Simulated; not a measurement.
# Unfolded bands of Cs₂Pt

Cs₂Pt (space group P6₃/mmc, No. 194), a = 5.807 Å and c = 7.897 Å. The primitive cell is twice as large as that of a simpler lattice with three atoms a cell, if the elements that take turns on its sites are counted as one. Left: every level that holds over 1.5 % of a small-cell state at that k, drawn alike. Right: the same levels with an area in proportion to that share. Computed with r²SCAN (a plane-wave cutoff of 500 eV and 6 × 6 × 4 k-points). Zero is the highest filled state on the path. Labels are those of the small cell's zone, taken as ideal.

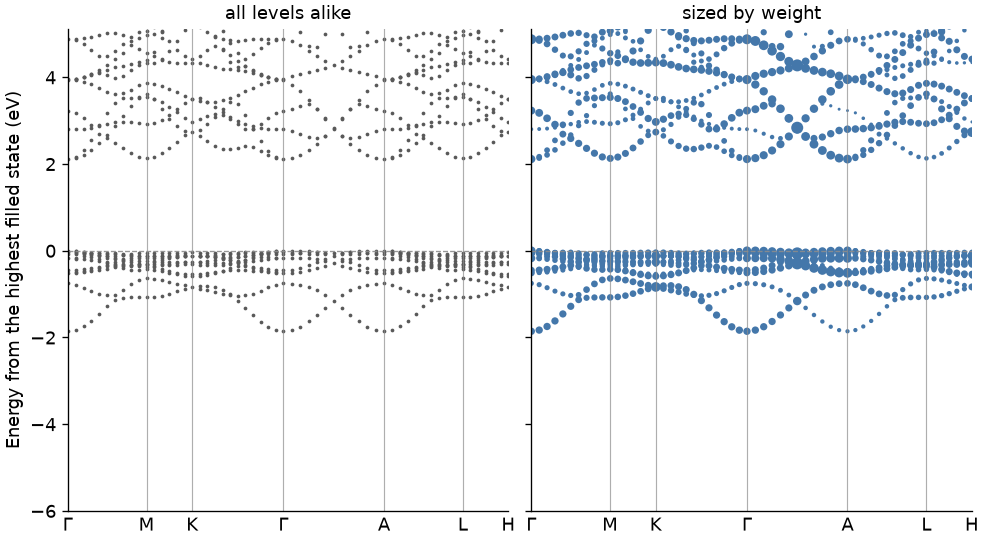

Levels that hold at least 0.8 of a state, those at one energy counted together, carry 17 % of the filled weight down to −5.0 eV, fragments under one half 32 %. Some bands run through, others break up into pieces. Deeper bands aren't counted, and may be mixed less or more. The gap on this path is 2.11 eV.

On the mesh of k-points the gap is smaller, 2.06 eV, so an edge lies off this path. Gaps from this functional are too small as a rule. The run has no spin–orbit coupling, which matters for Pt. The structure is taken as given: this run doesn't tell whether it is the form that the compound takes at room conditions.

Run time: 38 s on 4 threads of Arm Neoverse V1, shared host (SCF, states at listed k-points, bands and DOS, r2SCAN, Cs2Pt, 6 atoms, k-mesh 6×6×4, cutoff 500 eV, dense mesh 6×6×6).
